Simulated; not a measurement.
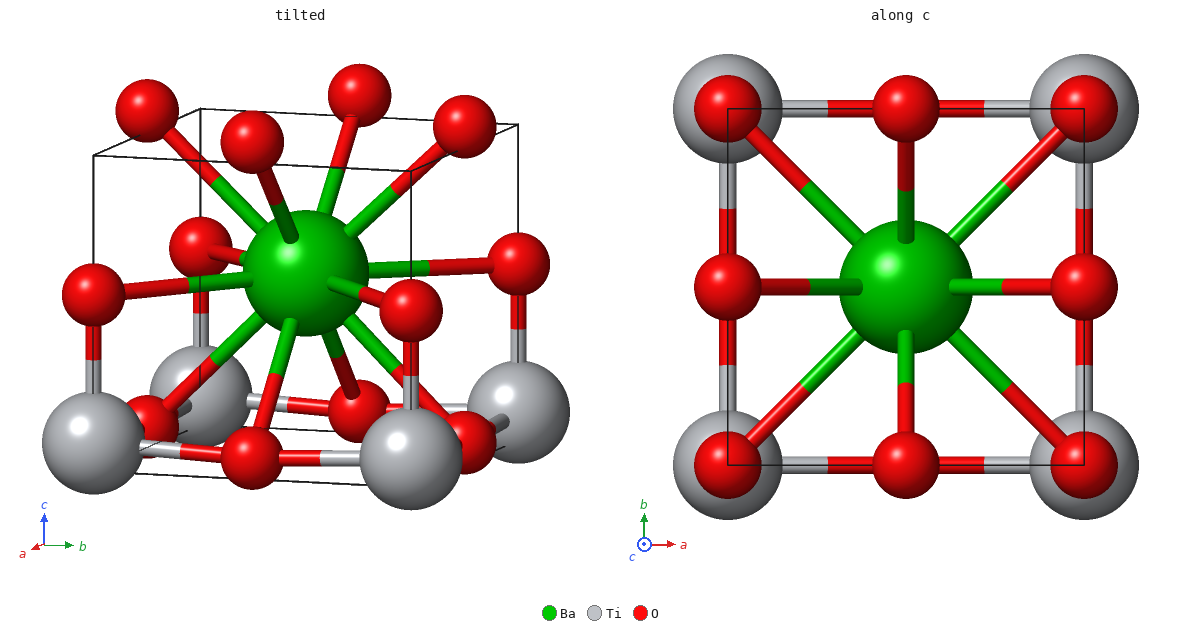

A ball-and-stick rendering, viewed slightly off an axis and along the c axis. The simulation cell is drawn as a box.

Input for the calculation:
```yaml
crystal:
  lattice:
    - [4.1309223057, 0.0, 0.0]
    - [0.0, 4.1309223057, 0.0]
    - [0.0, 0.0, 3.9368454512]
  atoms:
    - { symbol: Ba, position: [0.5, 0.5, 0.5779064434] }
    - { symbol: Ti, position: [0.0, 0.0, 0.090031056] }
    - { symbol: O, position: [0.0, 0.5, 0.0669809355] }
    - { symbol: O, position: [0.5, 0.0, 0.0669809355] }
    - { symbol: O, position: [0.0, 0.0, 0.5580976195] }
kpoints:
  mp_grid: { grid: [6, 6, 6] }
hamiltonian:
  xc: r2scan
scf:
  occupations: { method: fixed }
dielectric: {}
```

Calculation details: DFT, r2SCAN, plane waves, PAW; a basis cut at 500 eV, 6×6×6 k-mesh, no spin polarisation.

Metal or not?

A semiconductor at this level, with a gap of 2.06 eV, indirect; the smallest direct gap is 2.31 eV.

What does the calculation give for ε∞?

ε∞ averages 5.8.

It derives from a structure listed in the Materials Project. The cell was then strained or its atoms displaced on purpose. It was run through an electronic-structure code as a DFT input.

Run time: the run behind this (5 atoms in its input) took 29 s of wall time on one NVIDIA H100 GPU, with 2 threads of AMD EPYC 7R13 (Zen 3). The host was shared, so the time is rough. The program was a development build.
